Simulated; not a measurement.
**Single-point calculation, with input and output: SnSe2**

SnSe2 (12 atoms in the cell), computed with DFT PBE+D3(BJ), scalar-relativistic, plane waves, PAW, no spin polarisation.

The structure derives from an entry of the Crystallography Open Database.

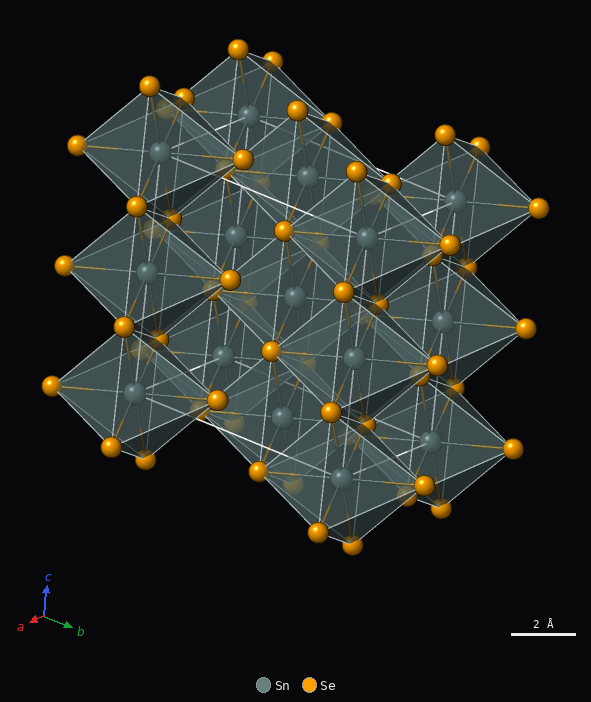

The structure as given in the input (polyhedral view of the reduced cell, seen slightly off an axis; polyhedra are completed across the faces of the cell).

Input
```yaml
crystal:
  lattice:
    - [-5.762239953, 3.326830788, 6.0389729999]
    - [5.762239953, -3.326830788, 6.0389729999]
    - [1.920746651, 3.326830788, -6.0389729999]
  atoms:
    - { symbol: Sn, position: [0.0, 1.0, 1.0] }
    - { symbol: Se, position: [0.4652885207, 0.2986218541, 0.5] }
    - { symbol: Se, position: [0.5347114793, 0.7013781459, 0.5] }
    - { symbol: Sn, position: [0.5, 0.5, 1.0] }
    - { symbol: Se, position: [0.9652885207, 0.7986218541, 0.5] }
    - { symbol: Se, position: [0.0347114793, 0.2013781459, 0.5] }
    - { symbol: Sn, position: [0.5, 1.0, 0.5] }
    - { symbol: Se, position: [0.9652885207, 0.2986218541, 0.0] }
    - { symbol: Se, position: [0.0347114793, 0.7013781459, 0.0] }
    - { symbol: Sn, position: [0.0, 0.5, 0.5] }
    - { symbol: Se, position: [0.4652885207, 0.7986218541, 0.0] }
    - { symbol: Se, position: [0.5347114793, 0.2013781459, 0.0] }
basis:
  ecutwfc: 420
  ecutrho_ratio: 4
kpoints:
  mp_grid: { grid: [8, 8, 8] }
hamiltonian:
  xc: pbe
  dispersion: d3bj
scf:
  occupations: { method: fermi_dirac, width: 0.02 }
output:
  forces: true
  stress: false
  eigenvalues: true
  core_levels: { shells: { Sn: "3d" }, counted_from: conduction_bottom }
```

Hardware: 4 threads of Arm Neoverse V2, 24 GiB of memory available, shared host.

Run as:
```bash
dft run input.yaml --threads 4 --pin off --max-ram 10240MiB --backend cpu --events-out ev --progress --plain --runs-dir out
```

The program's output
```
Engine: dft, aarch64-unknown-linux-gnu
Pseudopotentials: kind: paw
Pseudopotential: Sn, paw, valence charge 14, recommended cutoff 420 eV (normal), Sn.paw
Pseudopotential: Se, paw, valence charge 16, recommended cutoff 420 eV (normal), Se.paw
Functional definition: PBE
  parameter kappa = 0.804
  parameter beta = 0.06672455060314922
  exchange = pbe_x(kappa = kappa, mu = beta*pi^2/3)
  correlation = pbe_c(beta = beta)
Crystal: 12 atoms, lattice volume = 308.712 Å³
Basis set: ecut = 420 eV, 5991 PW (Γ), exchange–correlation on 128×128×96 points (8 copies of the dense FFT grid, shifted against one another)
Bands: 111, of which v1, the nominal top of the filled ones, is band 92 counted from 1 (91 counted from 0)
Symmetry: 16 space group operations
Space group: P-3m1 (ITA 164), of the structure as read, at distance tolerance 6.8e-5 Å
k-points: 150 of 512
Non-local potential: Sn, projectors of the file, l = 0: 2, l = 1: 2, l = 2: 2, l = 3: 2
Non-local potential: Se, projectors of the file, l = 0: 2, l = 1: 2, l = 2: 3, l = 3: 1
PAW form: soft (Blöchl's): semilocal exchange-correlation on the pseudo side does not see the compensation charge
PAW one-centre angular grid: Sn, 590 points (default); XC on 64 Gauss nodes
PAW one-centre angular grid: Se, 590 points (default); XC on 64 Gauss nodes
Initial density: superposition of atomic densities (neutral atoms: chi_scale 0, normalization atom), corrected by the library's trained network
Initial wavefunctions: pseudopotential atomic-orbital guess
Functional: x = pbe(κ = 0.804, μ = 0.2195149727645171), c = pbe(β = 0.06672455060314922)
SCF iter   1: F=—  HF=-67857.694891 eV  |F-HF|=—  |Δ(HF+E_count)|=         —  Δρ=1.61e-3  dr2=9.72e-3  ethr=1.77e-3  ⟨swp⟩=6.0  Hψ=61612  notcnv=0  defer=140
preconditioner: auto → Resta (q_TF=auto, 2.503 Å⁻¹)  ε∞=2.8  [insulator: Δε(μ)=0.401 eV  Ē_g=15.872 eV  σ=0.020 eV  W_gap=1.00  n_scr=74 (ndim 8)  ℏωp=21.6 eV  f_vac=0.048  D(μ)=0.00/eV (n_scr^D=0)  ε∞_Penn≈2.8]
SCF iter   2: F=—  HF=-67857.690738 eV  |F-HF|=—  |Δ(HF+E_count)|=   4.15e-3  Δρ=7.44e-4  dr2=1.25e-3  ethr=5.28e-6  ⟨swp⟩=2.0  Hψ=33662  notcnv=0  defer=2168
SCF iter   3: F=—  HF=-67857.691213 eV  |F-HF|=—  |Δ(HF+E_count)|=   4.75e-4  Δρ=3.18e-4  dr2=1.94e-4  ethr=6.78e-7  ⟨swp⟩=2.0  Hψ=28282  notcnv=0  defer=1418
automatic band count: iteration 3 solves 106 bands in place of 111: the levels show a gap, and the empty bands left out lie too high to hold charge; the band table lists the bands solved (type scf.n_extra_bands for more)
SCF iter   4: F=—  HF=-67857.691324 eV  |F-HF|=—  |Δ(HF+E_count)|=   1.11e-4  Δρ=1.07e-4  dr2=2.50e-5  ethr=1.05e-7  ⟨swp⟩=3.0  Hψ=25662  notcnv=0  defer=1418
SCF iter   5: F=—  HF=-67857.691245 eV  |F-HF|=—  |Δ(HF+E_count)|=   7.88e-5  Δρ=1.99e-5  dr2=1.51e-6  ethr=1.36e-8  ⟨swp⟩=2.0  Hψ=19282  notcnv=0  defer=1418
SCF iter   6: F=—  HF=-67857.691246 eV  |F-HF|=—  |Δ(HF+E_count)|=   1.70e-6  Δρ=6.46e-6  dr2=1.76e-7  ethr=8.21e-10  ⟨swp⟩=2.0  Hψ=22282  notcnv=0  defer=1418
SCF iter   7: F=-67857.691247 eV  HF=-67857.691247 eV  |F-HF|=2.40e-8  |Δ(HF+E_count)|=   2.89e-7  Δρ=2.12e-6  dr2=1.35e-8  ethr=5.43e-11  ⟨swp⟩=8.9  Hψ=72037  notcnv=0
SCF 1 converged in 7 iterations: F = -67857.691247 eV  dr2 = 1.35e-8
  greatest PAW one-centre occupation: 1.000 electrons in one spin orbital (limit 2), on the Se atom at site 11 (counted from 0), in its partial waves of l = 2
```

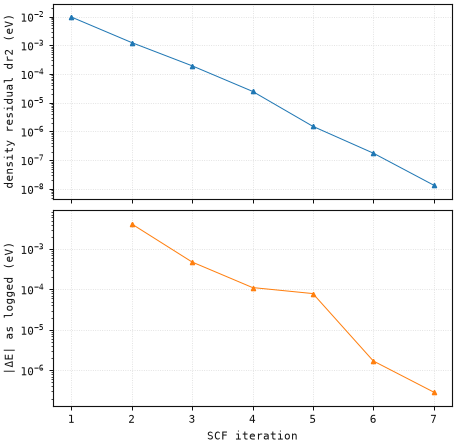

Convergence of the self-consistent field: density residual dr2 and size of the energy change against the SCF iteration. The residual falls at every step.

```
── core hole 1/1: 3d of Sn 0 ──
── 3d of Sn 0: 484.953 eV over the cell without the hole, in 12 iterations ──
SCF converged after 7 iterations
Free energy (F): -67857.691247 eV
Harris-Foulkes:  -67857.691247 eV  (|F-HF|=2.40e-8)
Internal energy: -67857.691246 eV  (E = F + TS)
E sigma→0 (E₀):  -67857.691246 eV
Entropy (-TS):   -0.000001 eV (-0.000 meV/atom)
Fermi energy:    8.493214 eV
--- Per-component energies (eV) ---
  E_band       = -3422.469628
  E_kinetic    = 1697.233171
  E_local      = -23567.635937  (includes V_loc(G=0)·N_el)
  E_nonlocal   = -4889.401384
  E_hartree    = 12100.325915
  E_xc         = -2358.650832
  E_vxc        = -1164.357387  (∫ρ·V_xc dr)
  E_paw        = -31854.449496  (= ΣΔE_a)
  E_vpaw       = 301.045798  (= ΣTr[D̂ρ^β])
  E_aug_tail   = -0.004837  (compensation charges beyond the density's cutoff)
  E_ewald      = -18980.766681
  E_disp       = -4.341166  (pairwise vdW)
  E_smearing   = -0.000001  (= −TS)
  E_closure    = 0.000000  (closes the sum)
  Σ components = -67857.691247   (vs F -67857.691247, Δ=0.00e0)
--- Forces (eV/Å), atoms counted from 1 ---
  atom   1  Sn     0.00000000     0.00000000     0.00000000
  atom   2  Se     0.00002851    -0.00001646     0.00462065
  atom   3  Se    -0.00002851     0.00001646    -0.00462065
  atom   4  Sn     0.00000000    -0.00000000    -0.00000000
  atom   5  Se     0.00002851    -0.00001646     0.00462065
  atom   6  Se    -0.00002851     0.00001646    -0.00462065
  atom   7  Sn     0.00000000    -0.00000000     0.00000000
  atom   8  Se     0.00002851    -0.00001646     0.00462065
  atom   9  Se    -0.00002851     0.00001646    -0.00462065
  atom  10  Sn     0.00000000     0.00000000     0.00000000
  atom  11  Se     0.00002851    -0.00001646     0.00462065
  atom  12  Se    -0.00002851     0.00001646    -0.00462065
  max |Σ_I F_I| component: 2.60e-18 eV/Å
--- Band table (eV; the first three rows and the last of 150) ---
  k-point 0: bands = ["-38.6829", "-38.6829", "-38.6829", "-38.6829", "-38.6829", "-38.6828", "-38.6828", "-38.6828", "-38.6828", "-38.6828", "-38.6824", "-38.6824", "-38.6824", "-38.6823", "-38.6823", "-38.6823", "-38.6623", "-38.6622", "-38.6622", "-38.6622", "-38.6620", "-38.6620", "-38.6620", "-38.6620", "-38.6619", "-38.6619", "-38.6617", "-38.6617", "-38.6617", "-38.6615", "-38.6615", "-38.6615", "-38.6537", "-38.6535", "-38.6534", "-38.6534", "-38.6534", "-38.6533", "-38.6533", "-38.6533", "-13.1343", "-13.1343", "-13.1341", "-13.0869", "-13.0869", "-13.0658", "-13.0658", "-13.0657", "-13.0645", "-13.0645", "-13.0644", "-13.0536", "-13.0424", "-13.0424", "-13.0241", "-13.0241", "-13.0241", "-13.0219", "-13.0217", "-13.0217", "-5.6113", "-4.0782", "-3.9347", "-3.9289", "-3.9289", "-3.6854", "-3.6854", "-3.5618", "0.9640", "0.9640", "1.1339", "1.8425", "3.3175", "3.3175", "3.9507", "5.0975", "5.6563", "5.9287", "5.9287", "6.2399", "6.2399", "6.6615", "7.2184", "7.2184", "7.3376", "7.3376", "7.5865", "7.5865", "7.7634", "7.7634", "7.9183", "8.1622", "8.8991", "8.8991", "9.0111", "9.3952", "11.2243", "11.8132", "12.2159", "12.2159", "12.7851", "12.7851", "12.8322", "12.8322", "13.2225", "13.3430"]
  k-point 1: bands = ["-38.6829", "-38.6829", "-38.6829", "-38.6828", "-38.6828", "-38.6828", "-38.6828", "-38.6828", "-38.6828", "-38.6827", "-38.6824", "-38.6824", "-38.6824", "-38.6824", "-38.6824", "-38.6823", "-38.6623", "-38.6622", "-38.6622", "-38.6621", "-38.6620", "-38.6620", "-38.6620", "-38.6620", "-38.6619", "-38.6619", "-38.6618", "-38.6617", "-38.6617", "-38.6615", "-38.6615", "-38.6615", "-38.6537", "-38.6535", "-38.6534", "-38.6534", "-38.6534", "-38.6534", "-38.6534", "-38.6533", "-13.1284", "-13.1284", "-13.1275", "-13.0910", "-13.0830", "-13.0722", "-13.0677", "-13.0677", "-13.0620", "-13.0620", "-13.0605", "-13.0507", "-13.0452", "-13.0421", "-13.0290", "-13.0290", "-13.0277", "-13.0235", "-13.0235", "-13.0225", "-5.5003", "-4.1150", "-4.1150", "-4.0027", "-3.8668", "-3.7068", "-3.7068", "-3.5470", "1.0841", "1.2002", "1.2002", "1.8841", "3.5954", "3.5954", "4.0818", "5.1842", "5.2789", "5.7366", "5.7366", "6.1101", "6.1101", "6.4523", "6.6776", "6.7565", "7.2225", "7.2820", "7.2820", "7.4187", "7.4187", "7.6550", "7.7389", "8.2987", "9.1460", "9.1460", "9.4701", "9.9261", "11.8307", "12.3888", "12.4262", "12.4262", "12.7298", "12.9761", "13.1434", "13.1434", "13.1533", "13.9663"]
  k-point 2: bands = ["-38.6829", "-38.6829", "-38.6828", "-38.6828", "-38.6828", "-38.6828", "-38.6827", "-38.6827", "-38.6827", "-38.6826", "-38.6825", "-38.6825", "-38.6825", "-38.6825", "-38.6825", "-38.6824", "-38.6624", "-38.6622", "-38.6621", "-38.6620", "-38.6620", "-38.6620", "-38.6620", "-38.6620", "-38.6619", "-38.6618", "-38.6618", "-38.6617", "-38.6617", "-38.6616", "-38.6615", "-38.6614", "-38.6536", "-38.6535", "-38.6534", "-38.6534", "-38.6534", "-38.6534", "-38.6533", "-38.6533", "-13.1154", "-13.1154", "-13.1118", "-13.1014", "-13.0883", "-13.0765", "-13.0728", "-13.0728", "-13.0562", "-13.0562", "-13.0508", "-13.0502", "-13.0454", "-13.0397", "-13.0397", "-13.0376", "-13.0363", "-13.0269", "-13.0269", "-13.0242", "-5.1806", "-4.4395", "-4.4395", "-3.8356", "-3.8356", "-3.8074", "-3.6965", "-3.5598", "0.9538", "1.6961", "1.6961", "1.9167", "4.3043", "4.3043", "4.4561", "4.8131", "5.2099", "5.2311", "5.5116", "5.5116", "5.5599", "6.0431", "6.0431", "6.3449", "6.5848", "7.2401", "7.2401", "7.2626", "7.3394", "7.4135", "7.4135", "8.2113", "9.2042", "9.8667", "9.8667", "10.3479", "12.4795", "12.6945", "12.7034", "12.7034", "13.3754", "13.6938", "13.6938", "13.7442", "13.7442", "14.1975"]
  k-point 149: bands = ["-38.6829", "-38.6829", "-38.6829", "-38.6829", "-38.6829", "-38.6829", "-38.6828", "-38.6828", "-38.6828", "-38.6828", "-38.6824", "-38.6824", "-38.6824", "-38.6823", "-38.6823", "-38.6823", "-38.6623", "-38.6623", "-38.6622", "-38.6622", "-38.6620", "-38.6620", "-38.6619", "-38.6619", "-38.6619", "-38.6617", "-38.6617", "-38.6617", "-38.6617", "-38.6617", "-38.6615", "-38.6615", "-38.6537", "-38.6536", "-38.6534", "-38.6534", "-38.6534", "-38.6533", "-38.6533", "-38.6533", "-13.1343", "-13.1341", "-13.1341", "-13.0869", "-13.0869", "-13.0658", "-13.0657", "-13.0657", "-13.0645", "-13.0644", "-13.0644", "-13.0535", "-13.0424", "-13.0424", "-13.0241", "-13.0241", "-13.0241", "-13.0219", "-13.0219", "-13.0217", "-5.3300", "-4.4358", "-4.0782", "-4.0782", "-3.9289", "-3.6854", "-3.5618", "-3.5618", "0.9640", "1.1339", "1.1339", "2.9146", "3.3175", "3.9507", "3.9507", "5.0975", "5.0975", "5.6563", "5.6563", "5.8870", "5.9287", "6.2399", "6.6615", "6.6615", "7.2184", "7.3376", "7.4289", "7.4289", "7.9183", "7.9183", "8.0111", "8.0111", "8.8991", "9.3952", "9.3952", "10.6731", "11.0815", "11.8132", "11.8132", "12.2159", "12.4184", "12.4184", "12.8322", "13.2225", "13.2225", "13.3430"]
--- Core levels from the conduction bottom, as differences alone (as output.core_levels.counted_from types it; a hole's nearest image at 7.2 Å) ---
  the holes have spin, beside a run without
  atom         alike  shell      binding/eV   shift/eV difference/eV images/eV   SCF
  Sn 0             4     3d               –     +0.000       484.953         –    12
  the dataset of Sn with a 3d hole: scattering error 0.004 eV; free atom: scalar-relativistic, large and small components
  the two lines of Sn's 3d: 3d3/2 +5.041 eV and 3d5/2 -3.361 eV off its levels, 2 : 3 in strength
```

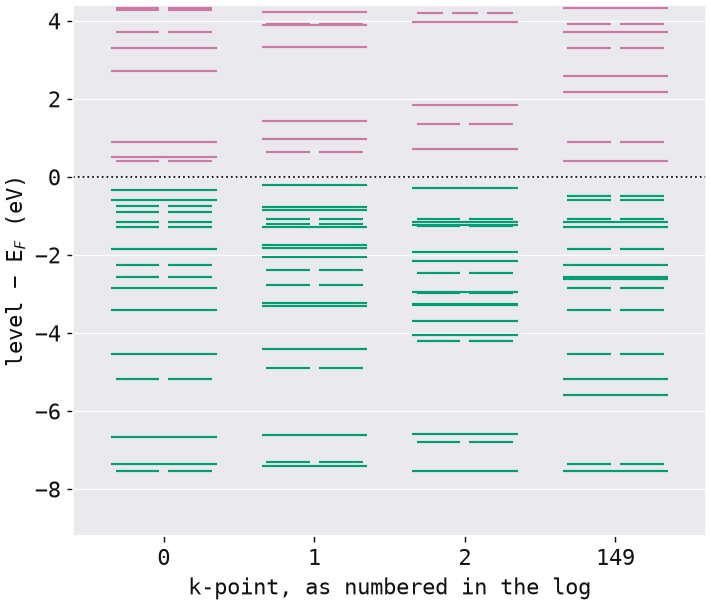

Kohn–Sham levels near the Fermi level (dotted) at the few k-points that the log prints; levels within 0.02 eV of each other stand side by side. Among these points the highest filled and lowest empty levels are 0.60 eV apart; the gap on the full mesh, 0.38 eV, has an edge at a point that isn't printed.

Results in brief

```csv
quantity,value
outcome,converged
space group (tolerance 0.01 Å),P-3m1 (164)
electrons treated,184
free energy,−67857.6912 eV
Fermi energy,8.493 eV
gap on the k-point mesh,0.38 eV
largest force (length of the vector),0.005 eV/Å
wall time,6 min (CPU time 24 min)
peak memory,5.7 GiB
```
